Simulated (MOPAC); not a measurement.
# C2H3I (vinyl iodide): PM6-D3H4

What is the adiabatic ionisation energy of C2H3I (vinyl iodide) at PM6-D3H4? 

Program for the calculation: MOPAC 23.2.5.

16 further runs of the same task are left out: 16 set aside as unsound or not needed.

**What was measured.**

Active Thermochemical Tables quotes, for the gas at 298.15 K: heat of formation 31.2 kcal/mol.

How close the calculation comes is told below.

**1. The system as given**

The species is C2H3I (6 atoms), meant as a singlet with charge 0. As SMILES, `C=CI`. All atoms were displaced at random from a relaxed shape. The run starts from this shape.

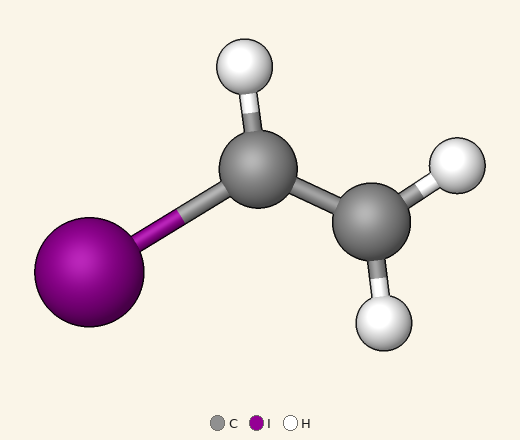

Viewed from a chosen angle; carbon grey, iodine purple, hydrogen white.

**2. A structure relaxation at PM6-D3H4**

Contents of run.mop:

```
PM6-D3H4 DISP GNORM=0.01 CHARGE=0 PRECISE CYCLES=300 GRADIENTS THREADS=1 AUX(PRECISION=6)

C=CI
C     -0.620310     0.080170    -0.456038
C      0.364269     0.146133     0.417618
I      1.849717    -1.308534     0.598809
H     -0.740810    -0.757096    -1.114424
H     -1.369627     0.856682    -0.529235
H      0.507157     0.997661     1.077787
```

The run is started by

```bash
$ mopac run.mop
```

run.out:

```text
MOPAC v23.2.5
PM6-D3H4 CALCULATION RESULTS
[...]
 *  GNORM      - EXIT WHEN GRADIENT NORM DROPS BELOW 0.010
[...]
           Empirical Formula: C2 H3 I  =     6 atoms
      MOLECULAR POINT GROUP   :   Cs
[...]
 CYCLE:     1 TIME:   0.008 TIME LEFT:  2.00D  GRAD.:    85.656 HEAT:  33.78381
[...]
 CYCLE:    26 TIME:   0.000 TIME LEFT:  2.00D  GRAD.:     0.004 HEAT:  33.00685
[...]
     SCF FIELD WAS ACHIEVED
[...]
     *    WARNING - An energy term is incorrect or missing!
     *    FINAL HEAT OF FORMATION     =     33.00685 KCAL/MOL
     *    SUM OF CONTRIBUTIONS TO HoF =     32.99523 KCAL/MOL
     *                     DIFFERENCE =      0.01162 KCAL/MOL
          TOTAL ENERGY            =       -533.60307 EV
          ELECTRONIC ENERGY       =      -1257.32964 EV
          CORE-CORE REPULSION     =        723.72657 EV
          COSMO AREA              =        106.13 SQUARE ANGSTROMS
          COSMO VOLUME            =         92.38 CUBIC ANGSTROMS
          GRADIENT NORM           =          0.00353          =       0.00144 PER ATOM
          IONIZATION POTENTIAL    =          9.704656 EV
          HOMO LUMO ENERGIES (EV) =         -9.705 -0.776
          NO. OF FILLED LEVELS    =          9
          MOLECULAR WEIGHT        =        153.9502         POINT GROUP:  Cs
[...]
                             CARTESIAN COORDINATES
   1    C       -0.634239914     0.079246154    -0.459842317
   2    C        0.362983754     0.165970368     0.409865735
   3    I        1.856758651    -1.313156982     0.603124982
   4    H       -0.765554772    -0.760006309    -1.145214974
   5    H       -1.393222710     0.864918466    -0.534475309
   6    H        0.529007386     0.978918126     1.105283094
           Empirical Formula: C2 H3 I  =     6 atoms
      MOLECULAR POINT GROUP   :   Cs
[...]
              NET ATOMIC CHARGES AND DIPOLE CONTRIBUTIONS
  ATOM NO.   TYPE          CHARGE      No. of ELECS.   s-Pop       p-Pop       d-Pop
    1          C          -0.270686        4.2707     1.12726     3.14343
    2          C          -0.161542        4.1615     1.11531     3.04623
    3          I          -0.078434        7.0784     1.97912     5.09481     0.00451
    4          H           0.171189        0.8288     0.82881
    5          H           0.163481        0.8365     0.83652
    6          H           0.175992        0.8240     0.82401
 DIPOLE           X         Y         Z       TOTAL
 POINT-CHG.    -1.433     1.145    -0.374     1.872
 HYBRID         0.346    -0.356     0.035     0.498
 SUM           -1.087     0.788    -0.339     1.385
[...]
 * JOB ENDED NORMALLY *
[...]
```

It took 0.1 s on 1 thread of Intel Xeon 6975P-C (Granite Rapids), shared host.

Step by step:

| step | energy from the first frame kept (eV) | largest force (eV/Å) |
| --- | --- | --- |
| 0 | 0.0000 | 2.7156 |
| 2 | -0.0188 | 0.8245 |
| 4 | -0.0303 | 0.4401 |
| 6 | -0.0325 | 0.0600 |
| 8 | -0.0333 | 0.0644 |
| 10 | -0.0335 | 0.0568 |
| 12 | -0.0336 | 0.0189 |
| 14 | -0.0337 | 0.0178 |
| 16 | -0.0337 | 0.0050 |
| 18 | -0.0337 | 0.0057 |
| 20 | -0.0337 | 0.0034 |
| 22 | -0.0337 | 0.0014 |
| 24 | -0.0337 | 0.0006 |
| 25 | -0.0337 | 0.0001 |

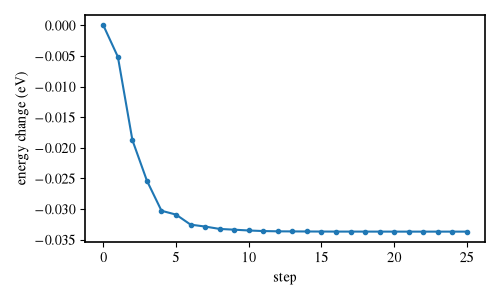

Energy along the run.

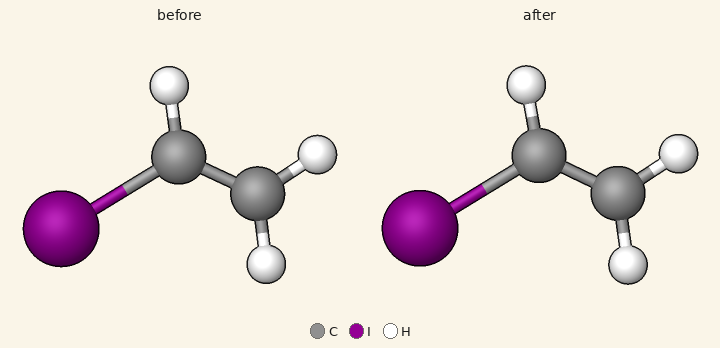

Before and after, at one scale.

After the run. Bond lengths: C1–C2 1.326 Å, C2–I3 2.111 Å, C1–H4 1.091 Å, C1–H5 1.095 Å, C2–H6 1.083 Å. Angles: C1–C2–I3 123.1°, C1–C2–H6 125.9°, I3–C2–H6 111.0°, C2–C1–H4 123.5°, C2–C1–H5 121.3°, H4–C1–H5 115.2°.

**3. The doublet cation: a structure relaxation at PM6-D3H4**

Contents of calc.mop:

```
PM6-D3H4 DISP UHF CHARGE=1 CYCLES=300 DOUBLET GNORM=0.05 AUX(PRECISION=6) T=10M THREADS=1
C2H3I

C     -0.634240 1     0.079246 1    -0.459842 1
C      0.362984 1     0.165970 1     0.409866 1
I      1.856759 1    -1.313157 1     0.603125 1
H     -0.765555 1    -0.760006 1    -1.145215 1
H     -1.393223 1     0.864918 1    -0.534475 1
H      0.529007 1     0.978918 1     1.105283 1
```

The run is started by

```bash
$ mopac calc.mop
```

calc.out:

```text
MOPAC v23.2.5
PM6-D3H4 CALCULATION RESULTS
[...]
 *  GNORM      - EXIT WHEN GRADIENT NORM DROPS BELOW 0.050
[...]
           Empirical Formula: C2 H3 I  =     6 atoms
      MOLECULAR POINT GROUP   :   Cs
[...]
 CYCLE:     1 TIME:   0.008 TIME LEFT: 10.00M  GRAD.:    22.156 HEAT:  249.2936
[...]
 CYCLE:    25 TIME:   0.000 TIME LEFT: 10.00M  GRAD.:     0.015 HEAT:  248.8944
[...]
     SCF FIELD WAS ACHIEVED
[...]
                              SUM =        248.89153 KCAL/MOL = FINAL HEAT OF FORMATION
          TOTAL ENERGY            =       -524.23708 EV
          ELECTRONIC ENERGY       =      -1246.42991 EV
          CORE-CORE REPULSION     =        722.19283 EV
          COSMO AREA              =        105.87 SQUARE ANGSTROMS
          COSMO VOLUME            =         92.31 CUBIC ANGSTROMS
          GRADIENT NORM           =          0.01477          =       0.00603 PER ATOM
          IONIZATION POTENTIAL    =         16.020182 EV
          ALPHA SOMO LUMO (EV)    =        -16.577 -6.766
          BETA  SOMO LUMO (EV)    =        -16.020 -8.965
          NO. OF ALPHA ELECTRONS  =          9
          NO. OF BETA  ELECTRONS  =          8
          MOLECULAR WEIGHT        =        153.9502         POINT GROUP:  Cs
[...]
                             CARTESIAN COORDINATES
   1    C       -0.620552575     0.061259750    -0.461170073
   2    C        0.361977806     0.186290379     0.422775375
   3    I        1.850226543    -1.312144584     0.598607276
   4    H       -0.760079125    -0.779725333    -1.155033726
   5    H       -1.396640903     0.856073066    -0.542352011
   6    H        0.556472803     0.988064394     1.133692333
           Empirical Formula: C2 H3 I  =     6 atoms
      MOLECULAR POINT GROUP   :   Cs
[...]
              NET ATOMIC CHARGES AND DIPOLE CONTRIBUTIONS
  ATOM NO.   TYPE          CHARGE      No. of ELECS.   s-Pop       p-Pop       d-Pop
    1          C          -0.120340        4.1203     1.15318     2.96716
    2          C          -0.140556        4.1406     1.13602     3.00453
    3          I           0.607917        6.3921     1.97312     4.41310     0.00586
    4          H           0.202095        0.7979     0.79790
    5          H           0.221778        0.7782     0.77822
    6          H           0.229106        0.7709     0.77089
 DIPOLE           X         Y         Z       TOTAL
 POINT-CHG.    -3.275     2.319    -1.060     4.150
 HYBRID         0.592    -0.603     0.065     0.847
 SUM           -2.683     1.716    -0.995     3.337
[...]
                    (S**2)  =    0.816337
[...]
 * JOB ENDED NORMALLY *
[...]
```

Wall time 0.08 s (1 thread of Intel Xeon 6975P-C (Granite Rapids), shared host).

Steps, from the record of the run:

| step | energy from the first frame kept (eV) | largest force (eV/Å) |
| --- | --- | --- |
| 0 | 0.0000 | 0.5712 |
| 1 | -0.0023 | 1.0188 |
| 2 | -0.0115 | 0.6303 |
| 3 | -0.0145 | 0.3347 |
| 4 | -0.0159 | 0.1271 |
| 5 | -0.0166 | 0.0602 |
| 6 | -0.0169 | 0.0565 |
| 7 | -0.0170 | 0.0629 |
| 8 | -0.0171 | 0.0363 |
| 9 | -0.0172 | 0.0401 |
| 10 | -0.0172 | 0.0357 |
| 11 | -0.0172 | 0.0159 |
| 12 | -0.0173 | 0.0156 |
| 13 | -0.0173 | 0.0141 |
| 14 | -0.0173 | 0.0100 |
| 15 | -0.0173 | 0.0071 |
| 16 | -0.0173 | 0.0045 |
| 17 | -0.0173 | 0.0022 |
| 18 | -0.0173 | 0.0018 |
| 19 | -0.0173 | 0.0014 |
| 20 | -0.0173 | 0.0013 |
| 21 | -0.0173 | 0.0018 |
| 22 | -0.0173 | 0.0021 |
| 23 | -0.0173 | 0.0056 |
| 24 | -0.0173 | 0.0004 |

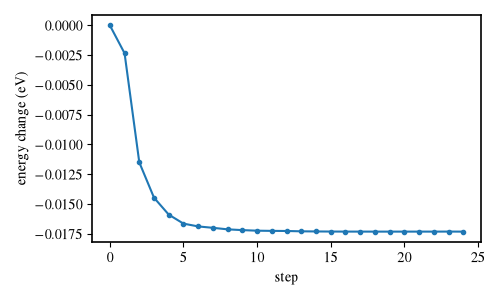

Energy along the run.

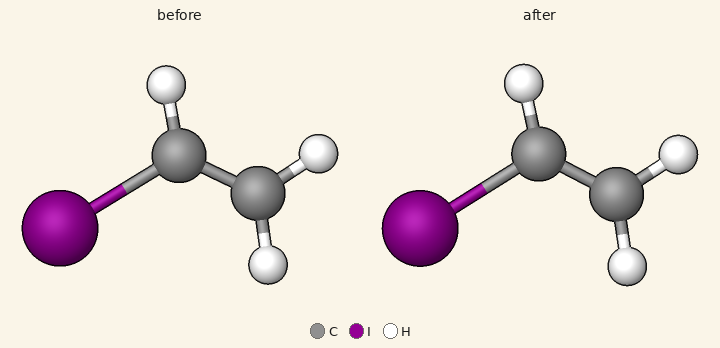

Before and after, at one scale.

After the run. Bond lengths: C1–C2 1.328 Å, C2–I3 2.119 Å, C1–H4 1.099 Å, C1–H5 1.114 Å, C2–H6 1.089 Å. Angles: C1–C2–I3 120.6°, C1–C2–H6 129.5°, I3–C2–H6 109.9°, C2–C1–H4 125.9°, C2–C1–H5 119.8°, H4–C1–H5 114.3°.

**4. Results**

At PM6-D3H4:

```
                                                               quantity           value
                               run 1, PM6-D3H4: total energy at the end    -19.60955 Eh
                                         run 1, PM6-D3H4: dipole moment          1.38 D
                                           run 1, PM6-D3H4: HOMO energy        -9.71 eV
                                           run 1, PM6-D3H4: LUMO energy        -0.78 eV
                                         run 1, PM6-D3H4: HOMO–LUMO gap         8.93 eV
                                     run 1, PM6-D3H4: dispersion energy    -0.72 kJ/mol
                                     run 1, PM6-D3H4: heat of formation   33.0 kcal/mol
                                doublet cation: total energy at the end    -19.26536 Eh
                             doublet cation: HOMO energy (over α and β)       -16.02 eV
                             doublet cation: LUMO energy (over α and β)        -8.96 eV
                                      doublet cation: dispersion energy    -0.73 kJ/mol
                                      doublet cation: heat of formation  248.9 kcal/mol
                                                   doublet cation: ⟨S²⟩           0.816
adiabatic ionisation energy (to the doublet cation, no zero-point term)        9.362 eV
```

In words: The adiabatic ionisation energy (to the doublet cation, no zero-point term) is 9.36 eV (216 kcal/mol). The optimisation (run 1, PM6-D3H4) took 25 steps and changed the energy by -0.034 eV. The measured heat of formation at 298 K is 31.2 kcal/mol (Active Thermochemical Tables); the method is off by +1.8 kcal/mol. The optimisation (doublet cation) took 24 steps and changed the energy by -0.017 eV.
